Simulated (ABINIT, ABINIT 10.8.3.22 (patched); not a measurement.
**Li3OBr (Pm-3m): RPA correlation energy against the basis**

How does the RPA correlation energy of Li3OBr (Pm-3m) approach its basis limit?

Program: ABINIT 10.8.3.22 (patched build). Level of theory: LDA and many-body steps on it, plane waves. Results are calculated unless marked as measured.

## 1. Set-up

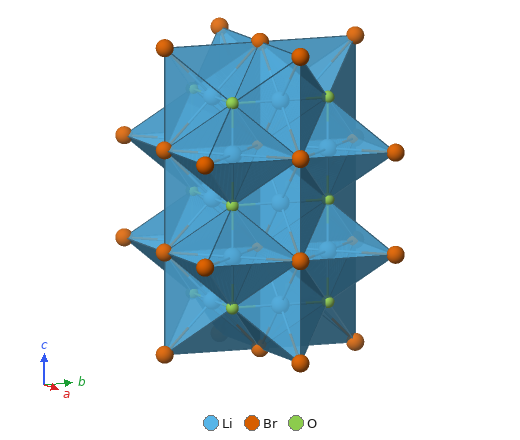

Start, viewed slightly off an axis; lithium blue, bromine orange, oxygen green. 1×1×2 cells are drawn. Some periodic images of atoms are drawn too.

The cell and positions are those that the Materials Project relaxed with its own functionals (PBE, PBE+U or r2SCAN), kept fixed.

## 2. Empty states on the mesh, 2×2×2 mesh, 212 bands

This step: ABINIT 10.8.3.22 (patched build); DFT, LDA, plane waves, norm-conserving pseudopotentials.

The sums over transitions need many empty states on a uniform mesh; this step solves for them.

Contents of run.abi:

```
acell 3*1.0 Angstrom
rprim 
  3.948643000000 0.000000000000 0.000000000000
  0.000000000000 3.948643000000 0.000000000000
  0.000000000000 0.000000000000 3.948643000000
ntypat 3
znucl 3 35 8
natom 5
typat 1 1 1 2 3
xred 
  0.500000000000 0.000000000000 0.000000000000
  0.000000000000 0.000000000000 0.500000000000
  0.000000000000 0.500000000000 0.000000000000
  0.500000000000 0.500000000000 0.500000000000
  0.000000000000 0.000000000000 0.000000000000
pp_dirpath "pseudos"
pseudos "Li.upf, Br.upf, O.upf"
ecut 36
ngkpt 2 2 2
nshiftk 1
shiftk 0 0 0
kptopt 1
chksymbreak 0
iscf -2
irdden 1
istwfk *1
nband 212
nbdbuf 18
tolwfr 1e-09
nstep 60
prtvol 0
indata_prefix "in"
outdata_prefix "out"
tmpdata_prefix "tmp"
```

Command:

```
abinit run.abi > log
```

Numbers of over 12 decimals in the logs are rounded to 6 here.

The log of the run:

```text
.Version 10.8.3.22 of ABINIT. v10.8.2 released Aug 2026.

 Symmetries : space group Pm -3 m (#221); Bravais cP (primitive cubic)
[... echo of the input left out ...]
== DATASET  1 ==================================================================
-   mpi_nproc: 1, omp_nthreads: -1 (-1 if OMP is not activated)

--- !DatasetInfo
iteration_state: {dtset: 1, }
dimensions: {natom: 5, nkpt: 4, mband: 212, nsppol: 1, nspinor: 1, nspden: 1, mpw: 4337, }
cutoff_energies: {ecut:  36.0, pawecutdg:  -1.0, }
electrons: {nelect:   2.20000000E+01, charge:   0.00000000E+00, occopt:   1.00000000E+00, tsmear:   1.00000000E-02, }

 Real(R)+Recip(G) space primitive vectors, cartesian coordinates (Bohr,Bohr^-1):
 R(1)=  7.4618538  0.0000000  0.0000000  G(1)=  0.1340150  0.0000000  0.0000000
 R(2)=  0.0000000  7.4618538  0.0000000  G(2)=  0.0000000  0.1340150  0.0000000
 R(3)=  0.0000000  0.0000000  7.4618538  G(3)=  0.0000000  0.0000000  0.1340150
 Unit cell volume ucvol=  4.1547052E+02 bohr^3
 Angles (23,13,12)=  9.00000000E+01  9.00000000E+01  9.00000000E+01 degrees

 getcut: wavevector=  0.0000  0.0000  0.0000  ngfft=  45  45  45
         ecut(hartree)=     36.000   => boxcut(ratio)=   2.18318

--- Pseudopotential description ------------------------------------------------
- Li Generated using ONCVPSP code by D. R. Hamann
-  3.00000   3.00000  180309                  znucl, zion, pspdat
12 -1012 1 -1 1944                            pspcod,pspxc,lmax,lloc,mmax
     nproj     2     2     0
  pspatm : epsatm=    2.61415252
         --- l  ekb(1:nproj) -->
             0   -4.854561   -1.448487
             1   -2.179236   -0.444438
 pspatm: atomic psp has been read  and splines computed

- Br Generated using ONCVPSP code by D. R. Hamann
- 35.00000   7.00000  180309                  znucl, zion, pspdat
12 -1012 2 -1 1084                            pspcod,pspxc,lmax,lloc,mmax
     nproj     2     2     2
  pspatm : epsatm=   10.24179696
         --- l  ekb(1:nproj) -->
             0    8.567727    0.916355
[...]
pspatm: atomic psp has been read  and splines computed

- O Generated using ONCVPSP code by D. R. Hamann
-  8.00000   6.00000  201201                  znucl, zion, pspdat
12 -1012 2 -1 926                             pspcod,pspxc,lmax,lloc,mmax
     nproj     2     2     1
  pspatm : epsatm=    6.27558587
         --- l  ekb(1:nproj) -->
[...]
2   -1.033686
 pspatm: atomic psp has been read  and splines computed

--------------------------------------------------------------------------------

================================================================================
 prteigrs : about to open file out_EIG
 Non-SCF case, kpt    1 (  0.00000  0.00000  0.00000), residuals and eigenvalues=
  7.12E-11  5.73E-11  7.48E-10  6.30E-11  6.53E-10  3.38E-11  3.21E-11  7.49E-10
  6.73E-11  1.34E-10  1.27E-10  1.25E-10  4.77E-11  3.67E-10  1.15E-10  6.13E-10
  9.96E-10  3.33E-11  6.35E-11  4.25E-10  2.52E-11  1.77E-10  5.57E-10  3.60E-11
[...]
7.24E-05  3.41E-05  1.98E-04  1.25E-03
 -1.4989E+00 -1.4964E+00 -1.4964E+00 -4.8496E-01 -4.4944E-01 -3.9808E-02
 -3.9808E-02 -3.9808E-02  5.3807E-02  5.3807E-02  5.3807E-02  2.3300E-01
  2.9443E-01  2.9443E-01  4.8856E-01  4.8856E-01  4.8856E-01  4.9867E-01
[...]
4.3508E+00  4.3508E+00  4.3508E+00  4.3833E+00  4.3833E+00  4.3833E+00
  4.4175E+00  4.4432E+00  4.4432E+00  4.4432E+00  4.4640E+00  4.4861E+00
  4.4866E+00  4.4967E+00
 prteigrs : prtvol=0 or 1, do not print more k-points.

--- !ResultsGS
iteration_state: {dtset: 1, }
comment   : Summary of ground state results
lattice_vectors:
- [  7.4618538,   0.0000000,   0.0000000, ]
- [  0.0000000,   7.4618538,   0.0000000, ]
- [  0.0000000,   0.0000000,   7.4618538, ]
lattice_lengths: [   7.46185,    7.46185,    7.46185, ]
lattice_angles: [ 90.000,  90.000,  90.000, ] # degrees, (23, 13, 12)
lattice_volume:   4.1547052E+02
convergence: {deltae:  0.000E+00, res2:  0.000E+00, residm:  9.990E-10, diffor:  0.000E+00, }
etotal    :  -5.38859351E+01
entropy   :   0.00000000E+00
fermie    :   6.90579911E-02
cartesian_stress_tensor: null
pressure_GPa: null
xred      :
- [  5.0000E-01,   0.0000E+00,   0.0000E+00, Li]
- [  0.0000E+00,   0.0000E+00,   5.0000E-01, Li]
- [  0.0000E+00,   5.0000E-01,   0.0000E+00, Li]
- [  5.0000E-01,   5.0000E-01,   5.0000E-01, Br]
- [  0.0000E+00,   0.0000E+00,   0.0000E+00,  O]
cartesian_forces: null
force_length_stats: {min: null, max: null, mean: null, }

 Integrated electronic density in atomic spheres:
 ------------------------------------------------
 Atom  Sphere_radius  Integrated_density
[...]
================================================================================

 ----iterations are completed or convergence reached----

 Mean square residual over all n,k,spin=   32.347E-11; max=  99.901E-11
 reduced coordinates (array xred) for    5 atoms
[...]
0.500000000000      0.500000000000      0.500000000000
       0.000000000000      0.000000000000      0.000000000000

 cartesian coordinates (angstrom) at end:
    1      1.974322     0.000000     0.000000
    2      0.000000     0.000000     1.974322
    3      0.000000     1.974322     0.000000
    4      1.974322     1.974322     1.974322
    5      0.000000     0.000000     0.000000
 length scales=  1.889726125908  1.889726125908  1.889726125908 bohr
              =  1.000000000000  1.000000000000  1.000000000000 angstroms
 prteigrs : about to open file out_EIG
 Eigenvalues (hartree) for nkpt=   4  k points:
 kpt#   1, nband=212, wtk=  0.12500, kpt=  0.0000  0.0000  0.0000 (reduced coord)
[...]
4.24981    4.26111    4.26111    4.34382    4.34382    4.34382    4.35084    4.35084
   4.35084    4.38332    4.38332    4.38332    4.41752    4.44315    4.44315    4.44317
   4.46399    4.48610    4.48663    4.49673
 prteigrs : prtvol=0 or 1, do not print more k-points.

== END DATASET(S) ==============================================================
================================================================================

 -outvars: echo values of variables after computation  --------
            nband         212
             nkpt           4
          spgroup         221
 [... the other variables as echoed above ...]

 Calculation completed.
```

Elapsed: 1.7 min, on 1 MPI rank of Arm Neoverse V2, shared host; peak memory 0.13 GiB.

Numbers from this step:

```
gap                                                           : 4.253 eV
k of the valence top                                          : 0.5, 0.5, 0
k of the conduction bottom                                    : 0.5, 0.5, 0
least direct gap                                              : 4.253 eV
k points computed                                             : 4
lowest point of the top converged band, above the valence top : 110.5566 eV
```

On this mesh the gap is 4.253 eV.

The density comes from a self-consistent run that is not shown.

## 3. RPA energy: 2×2×2 mesh, 41 bands, screening to 43.5 eV

The RPA dielectric matrix is built and inverted for each q.

This step: RPA screening on LDA, plane waves, norm-conserving pseudopotentials.

run.abi: that of step 2 with these lines changed.

```diff
@@ -23,10 +23,15 @@
 chksymbreak 0
-iscf -2
-irdden 1
 istwfk *1
-nband 212
-nbdbuf 18
-tolwfr 1e-09
-nstep 60
-prtvol 0
+occopt 1
+irdwfk 1
+optdriver 3
+nband 41
+ecuteps 1.6
+inclvkb 2
+awtr 1
+symchi 1
+gwcalctyp 1
+nfreqre 0
+nfreqim 8
+gwrpacorr 1
 indata_prefix "in"
```

Command:

```
abinit run.abi > log
```

The log of the run:

```text
.Version 10.8.3.22 of ABINIT. v10.8.2 released Aug 2026.

 Symmetries : space group Pm -3 m (#221); Bravais cP (primitive cubic)
[... echo of the input left out ...]
== DATASET  1 ==================================================================
-   mpi_nproc: 1, omp_nthreads: -1 (-1 if OMP is not activated)

--- !DatasetInfo
iteration_state: {dtset: 1, }
dimensions: {natom: 5, nkpt: 4, mband: 41, nsppol: 1, nspinor: 1, nspden: 1, mpw: 4337, }
cutoff_energies: {ecut:  36.0, pawecutdg:  -1.0, }
electrons: {nelect:   2.20000000E+01, charge:   0.00000000E+00, occopt:   1.00000000E+00, tsmear:   1.00000000E-02, }

 SCREENING: Calculation of the susceptibility and dielectric matrices

 Based on a program developped by R.W. Godby, V. Olevano, G. Onida, and L. Reining.
 Incorporated in ABINIT by V. Olevano, G.-M. Rignanese, and M. Torrent.
.Using double precision arithmetic ; gwpc =  8

[... cell and pseudopotentials left out ...]
--------------------------------------------------------------------------------

 ==== K-mesh for the wavefunctions ====
 Number of points in the irreducible wedge :     4
[... list of points left out ...]
 Together with 48 symmetry operations and time-reversal symmetry
 yields     8 points in the full Brillouin Zone.

 ==== Q-mesh for the screening function ====
 Number of points in the irreducible wedge :     4
[... list of points left out ...]
 Together with 48 symmetry operations and time-reversal symmetry
 yields     8 points in the full Brillouin Zone.

 setmesh: FFT mesh size selected  =    25x   25x   25
          total number of points  =        15625

 vcoul_init : cutoff-mode = AUXILIARY_FUNCTION
 q-points for optical limit:   1
     1)      0.000010    0.000020    0.000030

- screening: taking advantage of time-reversal symmetry
- Maximum band index for partially occupied states nbvw = 11
- Remaining bands to be divided among processors   nbcw = 30
- Number of bands treated by each node ~30

 Number of electrons calculated from density =   22.0000; Expected =   22.0000
 average of density, n =  0.052952
 r_s =    1.6520
 omega_plasma =   22.1971 [eV]

 calculating chi0 at frequencies [eV] :
  1    0.000000E+00    0.000000E+00
  2    0.000000E+00    1.343289E+03
  3    0.000000E+00    2.404413E+02
[...]
8    0.000000E+00    3.079585E+00
  9    0.000000E+00    5.512287E-01

--------------------------------------------------------------------------------
  q-point number  1        q = ( 0.000000, 0.000000, 0.000000) [r.l.u.]
--------------------------------------------------------------------------------
[... chi0 elements left out ...]
  [... further frequencies ...]

 For q-point:  0.000010 0.000020 0.000030
  dielectric constant =   4.5262
  dielectric constant without local fields =   4.9944

  Average fulfillment of the sum rule on Im[epsilon] for q-point    1 :     45.38  [%]
[... wings left out ...]
  q-point number  2        q = ( 0.500000, 0.000000, 0.000000) [r.l.u.]
--------------------------------------------------------------------------------
[... chi0 elements left out ...]
  [... further frequencies ...]

  Average fulfillment of the sum rule on Im[epsilon] for q-point    2 :     56.39  [%]

 [... 2 further q-points ...]
```

It took 5.1 s on 1 MPI rank; peak memory 0.15 GiB.

Numbers from this step:

| Item | Value |
| --- | --- |
| ε∞ with local fields, on this mesh, along the program's q direction | 4.526 |
| the same without local fields | 4.994 |
| plasma frequency | 22.20 eV |
| plane waves in the screening matrix | 33 |
| RPA correlation energy | -7.582 eV |

Local fields lower ε∞ by 9 %. On a Γ-centred mesh this coarse the value itself is usually too large, while a short band sum pulls it down.

## 4. RPA energy: 2×2×2 mesh, 75 bands, screening to 70.7 eV

run.abi: that of step 3 with these lines changed.

```diff
@@ -27,4 +27,4 @@
 optdriver 3
-nband 41
-ecuteps 1.6
+nband 75
+ecuteps 2.6
 inclvkb 2
```

Command:

```
abinit run.abi > log
```

The log of the run:

```text
.Version 10.8.3.22 of ABINIT. v10.8.2 released Aug 2026.

 Symmetries : space group Pm -3 m (#221); Bravais cP (primitive cubic)
[... echo of the input left out ...]
== DATASET  1 ==================================================================
-   mpi_nproc: 1, omp_nthreads: -1 (-1 if OMP is not activated)

--- !DatasetInfo
iteration_state: {dtset: 1, }
dimensions: {natom: 5, nkpt: 4, mband: 75, nsppol: 1, nspinor: 1, nspden: 1, mpw: 4337, }
cutoff_energies: {ecut:  36.0, pawecutdg:  -1.0, }
electrons: {nelect:   2.20000000E+01, charge:   0.00000000E+00, occopt:   1.00000000E+00, tsmear:   1.00000000E-02, }

 SCREENING: Calculation of the susceptibility and dielectric matrices

 Based on a program developped by R.W. Godby, V. Olevano, G. Onida, and L. Reining.
 Incorporated in ABINIT by V. Olevano, G.-M. Rignanese, and M. Torrent.
.Using double precision arithmetic ; gwpc =  8

[... cell and pseudopotentials left out ...]
--------------------------------------------------------------------------------

 ==== K-mesh for the wavefunctions ====
 Number of points in the irreducible wedge :     4
[...]
- Number of bands treated by each node ~64

 Number of electrons calculated from density =   22.0000; Expected =   22.0000
 average of density, n =  0.052952
 r_s =    1.6520
 omega_plasma =   22.1971 [eV]

 calculating chi0 at frequencies [eV] :
  1    0.000000E+00    0.000000E+00
  2    0.000000E+00    1.343289E+03
  3    0.000000E+00    2.404413E+02
[...]
8    0.000000E+00    3.079585E+00
  9    0.000000E+00    5.512287E-01

--------------------------------------------------------------------------------
  q-point number  1        q = ( 0.000000, 0.000000, 0.000000) [r.l.u.]
--------------------------------------------------------------------------------
[... chi0 elements left out ...]
  [... further frequencies ...]

 For q-point:  0.000010 0.000020 0.000030
  dielectric constant =   4.4871
  dielectric constant without local fields =   5.0159

  Average fulfillment of the sum rule on Im[epsilon] for q-point    1 :     64.42  [%]
[... wings left out ...]
  q-point number  2        q = ( 0.500000, 0.000000, 0.000000) [r.l.u.]
--------------------------------------------------------------------------------
[... chi0 elements left out ...]
  [... further frequencies ...]

  Average fulfillment of the sum rule on Im[epsilon] for q-point    2 :     71.53  [%]

 [... 2 further q-points ...]
```

Wall time 9.4 s (1 MPI rank); peak memory 0.18 GiB.

Numbers from this step:

| Item | Value |
| --- | --- |
| ε∞ with local fields, on this mesh, along the program's q direction | 4.487 |
| the same without local fields | 5.016 |
| plasma frequency | 22.20 eV |
| plane waves in the screening matrix | 81 |
| RPA correlation energy | -12.87 eV |

(Part 1 of 2 ends here.)

[Paths, hosts, dates, memory and timing lines, banners, echoed tables and standing remarks are left out of the program output.]

[Logs are printed without paths, hosts, clocks, repeated set-up lines and the standing remarks that a program may print on its own settings, such as how far it seeks lower states.]

[Runs of the session that timed out or met a known fault of the program may be left out.]

[Hosts, paths, dates, database ids (printed as entryN), source tags and the programs' standing remarks are cut or masked in the printed files.]

[G0W0 gaps are taken among the corrected bands and points alone; a level outside them can change the order at an edge.]

[Where the unnamed code stands beside ABINIT at settings called matched, ABINIT's density can come from a denser mesh and the files from another edition; pairs whose starting gaps differed by over 0.03 eV were left out, so agreement reads better than it is.]
